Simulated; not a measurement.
# O_F in LaOF (P4/nmm), charge 0, part 2 of 2

How does the lattice of LaOF (P4/nmm) respond to O_F at charge 0, and which states lie at the filling edge? The model is a cell of 72 host atoms with 1 F taken out and 1 O put in.

Plane-wave PAW DFT, PBEsol and r2SCAN; relaxation and single points of a defect supercell.

So far: The structure; Geometry, PBEsol.

## (3) Levels and charges at this geometry

Level of this step: plane-wave PAW DFT, PBEsol; single point of a neutral defect supercell on the structure relaxed with PBEsol.

The relaxed structure is kept and the sampling changed to a 2×2×2 shifted mesh. This run also reports how far each state near the gap is spread, and the spin density at the nuclei.

The sampling is now a 2×2×2 shifted mesh.

File q0_M1.point/input.yaml:

```yaml
crystal:
  checkpoint: "../q0_M1.relax.run"
  host: checkpoint
basis:
  ecutwfc: 420
  xc_grid: 2
hamiltonian:
  xc: pbesol
kpoints:
  mp_grid: { grid: [2, 2, 2], shift: [0.5, 0.5, 0.5] }
magnetization:
  spin_polarized: true
  initial_magnetization: 1
  spin_locking: { lock_magnetization: hard }
scf:
  occupations: { method: fermi_dirac, width: 0.01 }
  max_iter: 60
output:
  forces: true
  eigenvalues: true
  charged_corrections:
    epsilon: [3.78, 3.78, 3.33]
    static_epsilon: [17.99, 17.99, 12.96]
    defect_position: [0.666667, 0.666667, 0.5]
  eigenstates: { localisation: true }
  populations: true
  efg: {}
  band_densities: [{ bands: [v1, v1] }, { bands: [c1, c1] }]
  write_density: true
  write_potential: true
  volumetric_format: npy
  elf: true
checkpoint:
  read: "../q0_M1.relax.run"
  write: "../q0_M1.point.run"
  compress: false
  write_wavefunctions: false
  write_every: 100000
```

The run is started by

```
$ dft run input.yaml --threads 4 --pin off --max-ram 7536MiB --backend cpu --events-out ev --progress --plain --runs-dir out
```

Numbers of over 12 decimals in the logs are rounded to 6 here.

Output:

```text
[...]
crystal.checkpoint: the structure is that of <dir>, a `relax` run, at its step 7: its result, under pbesol at a charge of 0 e; 72 atoms read, 0 with a starting moment; crystal.structure_sha256 for this input is
La: projections on atomic orbitals take those of the free atom [Kr 4d10] 4f0 5s2 5p6 5d1 6s2, of charge +0.00 (hamiltonian.pseudopotentials.projection_atoms); the dataset's partial waves leave at most 1.9e-5 of an orbital's norm unspanned inside its sphere
La: output.efg is read without spin–orbit coupling, which moves field gradients at and beside such atoms by some per cent and up to a factor of two; PAW files take it under magnetization.noncollinear and magnetization.spin_orbit
[...]
Crystal: 72 atoms, lattice volume = 1131.773 Å³
Basis set: ecut = 420 eV, 22109 PW (Γ), exchange–correlation on 128×160×160 points (8 copies of the dense FFT grid, shifted against one another)
Bands: 360, of which v1, the nominal top of the filled ones, is band 288 counted from 1 (287 counted from 0)
Symmetry: 1 space group operations
[...]
k-points: 4 of 8 (time reversal used)
[...]
Starting moments: Σ|m| = 1 μB on 72 of 72 sites; this step starts from the density that it was given
[...]
SCF iter   1: F=—  HF=-180449.691626 eV  |F-HF|=—  |Δ(HF+E_count)|=         —  Δρ=2.95e-3 (↑3.94e-5 ↓2.95e-3)  dr2=1.80e-1  dr2_m=2.24e-2  M=1.000 μB ∫|m|=1.125 μB  β_m=0.30  ethr=3.11e-5  ⟨swp⟩=6.0  Hψ=17025  notcnv=0
[...]
spin=Collinear: Kerker preconditioning applied to the charge; magnetization (m = ρ↑ − ρ↓) channel mixes plain (no charge-response kernel on spin).
SCF iter   2: F=—  HF=-180449.686572 eV  |F-HF|=—  |Δ(HF+E_count)|=   5.05e-3  Δρ=9.65e-4 (↑4.78e-4 ↓9.65e-4)  dr2=1.21e-2  dr2_m=2.25e-3  M=1.000 μB ∫|m|=1.111 μB  β_m=0.31  ethr=3.11e-5  ⟨swp⟩=6.5  Hψ=4534  notcnv=0
[...]
SCF iter  20: F=-180449.684447 eV  HF=-180449.684447 eV  |F-HF|=3.67e-9  |Δ(HF+E_count)|=   1.98e-9  Δρ=4.01e-7 (↑1.89e-7 ↓4.01e-7)  dr2=6.36e-9  dr2_m=4.60e-10  M=1.000 μB ∫|m|=1.111 μB  ethr=5.53e-12  ⟨swp⟩=7.0  Hψ=14040  notcnv=0
SCF 1 converged in 20 iterations: F = -180449.684447 eV  dr2 = 6.36e-9
[...]
SCF converged after 20 iterations
Stability checked in part: among states of this total moment the steps that led to this state did not find it unstable. No probe was made; neither looks for a lower state of another moment (fixed_total_moment; see scf.lower_state_search)
Magnetization: 1.0000 μB (288.0000 up, 287.0000 down)
Absolute magnetization: 1.1151 μB (∫|ρ↑−ρ↓|, with the PAW one-centre terms)
[...]
Per-site moments (μB) at R_I (Å): [(0.000351291, 0.973147), (0.000708932, 0.976884), (0.00069273, 0.977144), [... 69 left out ...]
Free energy (F): -180449.684447 eV
[...]
Internal energy: -180449.676182 eV  (E = F + TS)
E sigma→0 (E₀):  -180449.680314 eV
Entropy (-TS):   -0.008265 eV (-0.115 meV/atom)
Fermi energy:    8.249060 (↑ 10.548175, ↓ 8.248990) eV
[...]
--- Forces (eV/Å), atoms counted from 1 ---
  atom   1  La     0.03508429     0.02441932     0.04445479
  atom   2  La    -0.02217823    -0.00146370     0.02812776
  [... 30 atoms left out ...]
  atom  33  F      0.00879979    -0.00166213    -0.01600489
  [... 4 atoms left out ...]
  atom  38  La     0.04202979     0.00079821     0.04559759
  atom  39  La    -0.06517150     0.00344713     0.07023391
  [... 5 atoms left out ...]
  atom  45  O      0.00414343    -0.00443372     0.00230676
  [... 13 atoms left out ...]
  atom  59  La    -0.01372414     0.02949090    -0.00752942
  atom  60  La    -0.00189424    -0.01274471    -0.01583149
  [... 6 atoms left out ...]
  atom  67  F      0.01486585     0.00380314    -0.00864288
  atom  68  F     -0.01264168    -0.00496644    -0.00926260
  atom  69  F     -0.01229927     0.00875134    -0.00796276
  [... 2 atoms left out ...]
  atom  72  O      0.01023651    -0.01701929    -0.12606120
  max |Σ_I F_I| component: 1.83e-5 eV/Å
--- PAW observables at the nuclei: V_zz in 10²¹ V/m², potentials from the cell's mean, atoms counted from 1 ---
  [... 64 lines on atoms farther from the defect left out ...]
  atom  33  F  V_zz =    +0.313796   η = 0.3917   by run symmetry: allowed
            electrostatic potential = -741.965971 V   contact ρ = 3109.579190 e/Å³   contact ρ_s (e/Å³): all electrons -0.001309, valence +0.002515
  [... 8 lines on atoms farther from the defect left out ...]
  atom  38  La V_zz =    -4.886773   η = 0.1038   by run symmetry: allowed
[...]
atom  39  La V_zz =    -4.807611   η = 0.0522   by run symmetry: allowed
[...]
atom  45  O  V_zz =    +0.598670   η = 0.5459   by run symmetry: allowed
[...]
atom  59  La V_zz =    -4.428505   η = 0.4521   by run symmetry: allowed
[...]
atom  60  La V_zz =    -4.408822   η = 0.4052   by run symmetry: allowed
[...]
atom  67  F  V_zz =    +0.268367   η = 0.6802   by run symmetry: allowed
[...]
atom  68  F  V_zz =    +0.260593   η = 0.6257   by run symmetry: allowed
[...]
atom  69  F  V_zz =    +0.325544   η = 0.4019   by run symmetry: allowed
[...]
atom  72  O  V_zz =    +3.436774   η = 0.4876   by run symmetry: allowed
[...]
--- Band table (eV; the first three rows and the last of 8) ---
[...]
[... further k-points left out ...]
--- Löwdin populations: 72 sites ---
  site symbol       q [e]    m [muB]
     0     La     10.0338    -0.0017
     1     La     10.0320    -0.0008
  [... 30 atoms left out ...]
    32      F      7.4069     0.0021
  [... 4 atoms left out ...]
    37     La     10.0383    -0.0041
    38     La     10.0385    -0.0042
  [... 5 atoms left out ...]
    44      O      6.4747     0.0391
  [... 13 atoms left out ...]
    58     La     10.0455    -0.0005
    59     La     10.0474     0.0001
  [... 6 atoms left out ...]
    66      F      7.4069     0.0018
    67      F      7.4072     0.0018
    68      F      7.4067     0.0021
  [... 2 atoms left out ...]
    71      O      6.5477     0.1988
  spilling = 0.002085 (of n_electrons = 575.000000)
--- Band densities, each state counted as filled ---
  window                                       electrons  max residual (eV)  cut levels
  bands: [v1, v1]                    1.000000 + 1.000000             1.4e-8           0
  bands: [c1, c1]                    1.000000 + 1.000000             1.6e-4           0
```

Run time: 8.4 min. Hardware: 4 threads of Arm Neoverse V2, shared host; peak memory 5.5 GiB; 33 min of CPU time.

Under PBEsol at a 2×2×2 shifted mesh the largest force component on this structure is 0.13 eV/Å, so it isn't at rest in these settings.

From eigenstates.tsv, first k-point; energies on the run's zero. The participation number counts the atoms that a state is spread over, of 72; bands count from 0.

| spin | band | energy (eV) | occupation | participation | largest share on | share |
| --- | --- | --- | --- | --- | --- | --- |
| down | 281 | 8.029 | 1.00 | 21.7 | O72 | 0.14 |
| down | 282 | 8.070 | 1.00 | 23.2 | O64 | 0.08 |
| down | 283 | 8.095 | 1.00 | 30.6 | O72 | 0.06 |
| down | 284 | 8.107 | 1.00 | 13.1 | O72 | 0.23 |
| down | 285 | 8.129 | 1.00 | 15.0 | O72 | 0.18 |
| down | 286 | 8.210 | 0.98 | 22.3 | O72 | 0.14 |
| down | 287 | 8.271 | 0.10 | 12.7 | O72 | 0.22 |
| down | 288 | 12.919 | 0.00 | 49.7 | La4 | 0.04 |
| down | 289 | 12.925 | 0.00 | 48.9 | La3 | 0.03 |
| down | 290 | 13.012 | 0.00 | 50.1 | La6 | 0.03 |
| down | 291 | 13.032 | 0.00 | 50.7 | La20 | 0.04 |
| up | 282 | 7.999 | 1.00 | 12.7 | O72 | 0.23 |
| up | 283 | 8.027 | 1.00 | 17.6 | O72 | 0.17 |
| up | 284 | 8.047 | 1.00 | 31.3 | O26 | 0.05 |
| up | 285 | 8.077 | 1.00 | 27.3 | O43 | 0.07 |
| up | 286 | 8.149 | 1.00 | 31.0 | O72 | 0.06 |
| up | 287 | 8.156 | 1.00 | 29.7 | O72 | 0.07 |
| up | 288 | 12.915 | 0.00 | 50.0 | La4 | 0.04 |
| up | 289 | 12.922 | 0.00 | 49.2 | La3 | 0.03 |
| up | 290 | 13.008 | 0.00 | 50.3 | La6 | 0.03 |
| up | 291 | 13.027 | 0.00 | 51.1 | La20 | 0.04 |
| up | 292 | 13.039 | 0.00 | 53.3 | La24 | 0.03 |

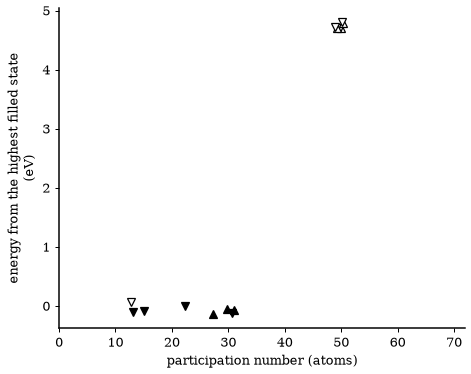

States next to the filling edge at the first k-point: energy against spread. Filled marks are occupied, open marks empty; triangles up and down are the spins.

Löwdin populations of the atoms near the centre, and their excess over far atoms of the same element, which can also hold differences between inequivalent host sites (the log counts sites from 0):

| atom | distance from the centre (Å) | electrons | excess |
| --- | --- | --- | --- |
| O72 | 0.05 | 6.548 | 0.052 |
| La59 | 2.49 | 10.046 | 0.018 |
| La38 | 2.50 | 10.038 | 0.011 |
| La60 | 2.50 | 10.047 | 0.020 |
| La39 | 2.50 | 10.039 | 0.011 |
| O45 | 2.91 | 6.475 | -0.021 |
| F33 | 2.92 | 7.407 | -0.015 |
| F68 | 2.92 | 7.407 | -0.014 |

The largest moments in the atoms' spheres: O72 0.18, O25 0.07, O26 0.06, O63 0.05, O64 0.04, O65 0.04 μB.

Isotropic hyperfine couplings from the contact spin densities (Fermi contact term with core polarisation, no dipolar part), the largest:

| atom | isotope | distance from the centre (Å) | contact spin density (e/Å³) | A (MHz) |
| --- | --- | --- | --- | --- |
| La38 | 139La | 2.50 | -0.0713 | -6.7 |
| La39 | 139La | 2.50 | -0.0711 | -6.7 |
| La55 | 139La | 6.11 | -0.0559 | -5.3 |
| La19 | 139La | 6.11 | -0.0523 | -4.9 |
| O72 | 17O | 0.05 | 0.0524 | -4.7 |
| La59 | 139La | 2.49 | -0.0430 | -4.1 |
| La60 | 139La | 2.50 | -0.0421 | -4.0 |
| La22 | 139La | 6.26 | -0.0414 | -3.9 |
| La58 | 139La | 4.80 | -0.0387 | -3.6 |
| La40 | 139La | 6.10 | -0.0371 | -3.5 |

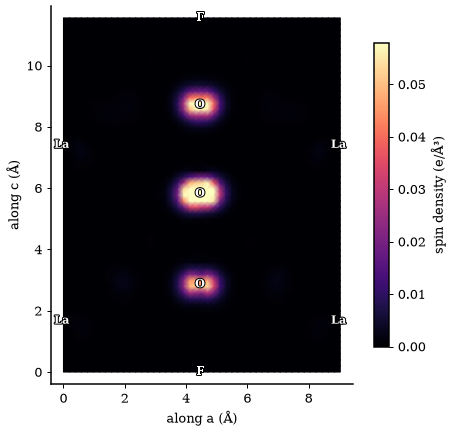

Spin density in the ac plane at fractional y = 0.667, through the centre, with atoms of La and O and F within 0.45 Å of it.

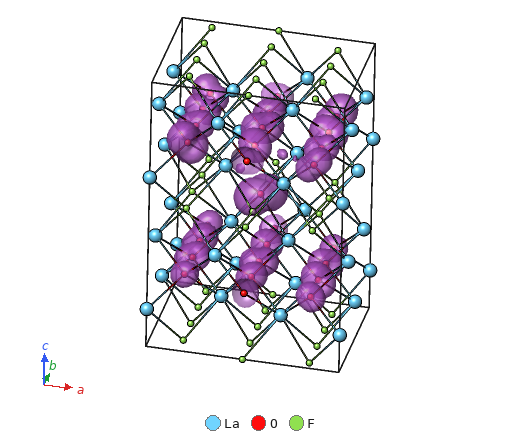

Surface of spin density = 0.0059 e/Å³, which holds about 70 % of the integral of its size.

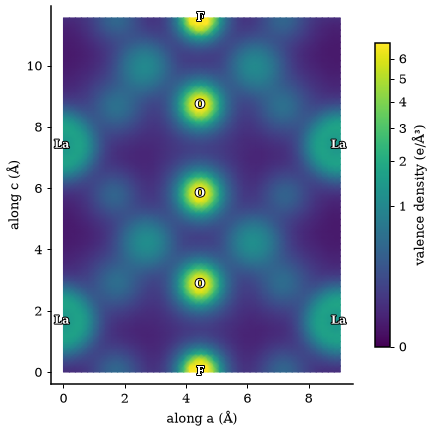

Valence density in the ac plane at fractional y = 0.667, through the centre, with atoms of La and O and F within 0.45 Å of it. It is the smooth field of the valence electrons, not physical close to the nuclei. The colour scale is stretched toward low values.

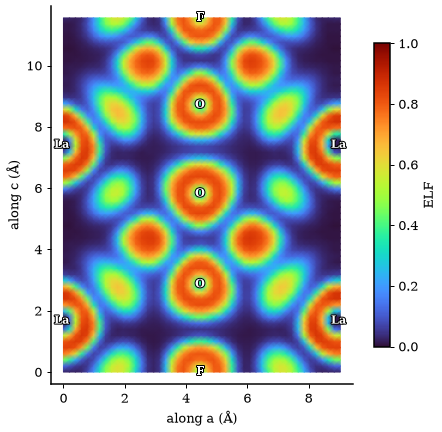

ELF in the ac plane at fractional y = 0.667, through the centre, with atoms of La and O and F within 0.45 Å of it. It is the smooth field of the valence electrons, not physical close to the nuclei.

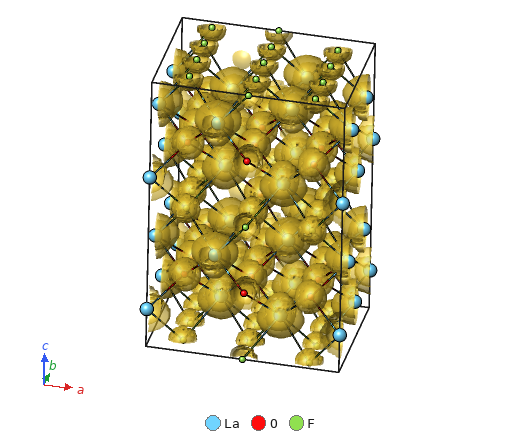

Surface of ELF = 0.8.

## (4) Single point, r2SCAN

r2SCAN on the same structure is run to see how far the result rests on the functional, though not on the errors that semilocal functionals share; the sampling changes too, to one point at (¼, ¼, ¼), so differences hold both changes.

The sampling is now one point at (¼, ¼, ¼).

File q0_M1.r2scan/input.yaml:

```yaml
crystal:
  checkpoint: "../q0_M1.relax.run"
  host: checkpoint
basis:
  ecutwfc: 500
  xc_grid: 2
hamiltonian:
  xc: r2scan
kpoints:
  mp_grid: { grid: [1, 1, 1], shift: [0.25, 0.25, 0.25] }
magnetization:
  spin_polarized: true
  initial_magnetization: 1
  spin_locking: { lock_magnetization: hard }
scf:
  occupations: { method: fermi_dirac, width: 0.01 }
  max_iter: 60
output:
  forces: true
  eigenvalues: true
  charged_corrections:
    epsilon: [3.78, 3.78, 3.33]
    static_epsilon: [17.99, 17.99, 12.96]
    defect_position: [0.666667, 0.666667, 0.5]
checkpoint:
  write: "../q0_M1.r2scan.run"
  compress: false
  write_wavefunctions: false
  write_every: 100000
```

Output:

```text
[...]
Warning: This run holds its total moment fixed (magnetization.spin_locking.lock_magnetization: hard) and mixes its density by anderson or broyden (scf.mixing.algorithm, typed or taken by auto). [...]
[...]
Crystal: 72 atoms, lattice volume = 1131.773 Å³
Basis set: ecut = 500 eV, 28693 PW (Γ), exchange–correlation on 144×180×180 points (8 copies of the dense FFT grid, shifted against one another)
Bands: 360, of which v1, the nominal top of the filled ones, is band 288 counted from 1 (287 counted from 0)
Symmetry: 1 space group operations
[...]
k-points: 1
[...]
Starting moments: Σ|m| = 1 μB on 1 of 72 sites
[...]
Entropy (-TS):   -0.001104 eV (-0.015 meV/atom)
Fermi energy:    8.113926 (↑ 10.654261, ↓ 8.113713) eV
[...]
--- Forces (eV/Å), atoms counted from 1 ---
  atom   1  La    -0.00886683    -0.02502497     0.11797202
  atom   2  La     0.01452079    -0.05136957     0.10386337
  [... 30 atoms left out ...]
  atom  33  F     -0.01773200     0.01798221     0.00012524
  [... 4 atoms left out ...]
  atom  38  La    -0.20269225     0.00334335    -0.03385491
  atom  39  La     0.17253495     0.00563446    -0.00513963
  [... 5 atoms left out ...]
  atom  45  O      0.00322533    -0.00006353     0.03984962
  [... 13 atoms left out ...]
  atom  59  La    -0.01473203    -0.15697129     0.01360196
  atom  60  La     0.00720281     0.16674853     0.00818500
  [... 6 atoms left out ...]
  atom  67  F     -0.02125244    -0.01803374     0.00346864
  atom  68  F      0.02003582     0.01351248     0.00281081
  atom  69  F      0.01707271    -0.01335219     0.00762417
  [... 2 atoms left out ...]
  atom  72  O      0.01369875    -0.00768636     0.02236179
  max |Σ_I F_I| component: 1.23e-2 eV/Å
--- Band table (eV) ---
[...]
[key lines of the parts left out:]
SCF converged after 29 iterations
Magnetization: 1.0000 μB (288.0000 up, 287.0000 down)
Free energy (F): -183354.467405 eV
```

Wall time 5.4 min (4 threads); peak memory 5.8 GiB; 21 min of CPU time.

Under r2SCAN at one point at (¼, ¼, ¼) the largest force component on this structure is 0.20 eV/Å, so it isn't at rest in these settings. Filled and empty levels lie 0.09 eV apart, against 0.04 eV under PBEsol at the same k-points.

The largest moments in the atoms' spheres: O72 0.27, O25 0.10, O26 0.09, O63 0.05, O29 0.05, O28 0.05 μB.

From the caveats of place-levels on the PBEsol run of this state at a 2×2×2 shifted mesh, each cut to its opening words:

- charge 0 (1 μB): its displacements don't fall off away from the defect: farther atoms stand 0.02 Å off the host's places

## (5) Summary of results

| Property | Result |
| --- | --- |
| charge | 0 |
| total moment | 1.00 μB, locked in the input |
| energy gained in the first finished relaxation of this state as set up | 0.79 eV, from the randomly displaced start |
| largest displacement from the ideal sites (PBEsol) | 0.11 Å |
| neighbours of O72 (PBEsol) | La 2.46, La 2.47, La 2.52, La 2.53, O 2.89, F 2.92, F 2.93, F 2.93, F 2.93, O 2.96 Å |
| move of O72 off its site | 0.04 Å |
| states at the filling edge | filled in part |
| largest moment in an atom's sphere | 0.18 μB on O72 |
| largest moment in an atom's sphere | 0.27 μB on O72 |

In words: At charge 0 the cell relaxes by 0.79 eV from its start (a figure that depends in part on that start) in its first finished relaxation; after the last one (PBEsol) atoms stand up to 0.11 Å from the ideal sites. place-levels (PBEsol) holds charge 0 at 1 μB, and puts (0/−1) at 0.11 eV above the valence top, with a gap of 4.61 eV. The energy fell by 0.790 eV from the randomly displaced start; against the sites as typed, La60 ends farthest off, by 0.11 Å, once the mean shift is taken out. Under PBEsol at a 2×2×2 shifted mesh the largest force component on this structure is 0.13 eV/Å, so it isn't at rest in these settings. Under PBEsol at a 2×2×2 shifted mesh, some levels at the filling edge are filled in part, under a smearing of 0.01 eV. Keep in mind: PBEsol makes the gap too small and tends to spread out bound carriers; spin–orbit coupling, which can matter with heavy atoms, is left out; force components of up to 0.13 eV/Å remain in a run at the final settings.

[Logs are printed without paths, hosts, clocks, repeated set-up lines and the standing remarks that a program may print on its own settings, such as how far it seeks lower states.]

[Hosts, paths, dates, database ids (printed as entryN), source tags and the programs' standing remarks are cut or masked in the printed files.]

[A defect's name tells the site on which it was built; relaxed atoms can leave that site.]

[For some hosts the program warned that the k-mesh of the response run may be too coarse for force constants and the static dielectric constant; such warnings are not shown here.]
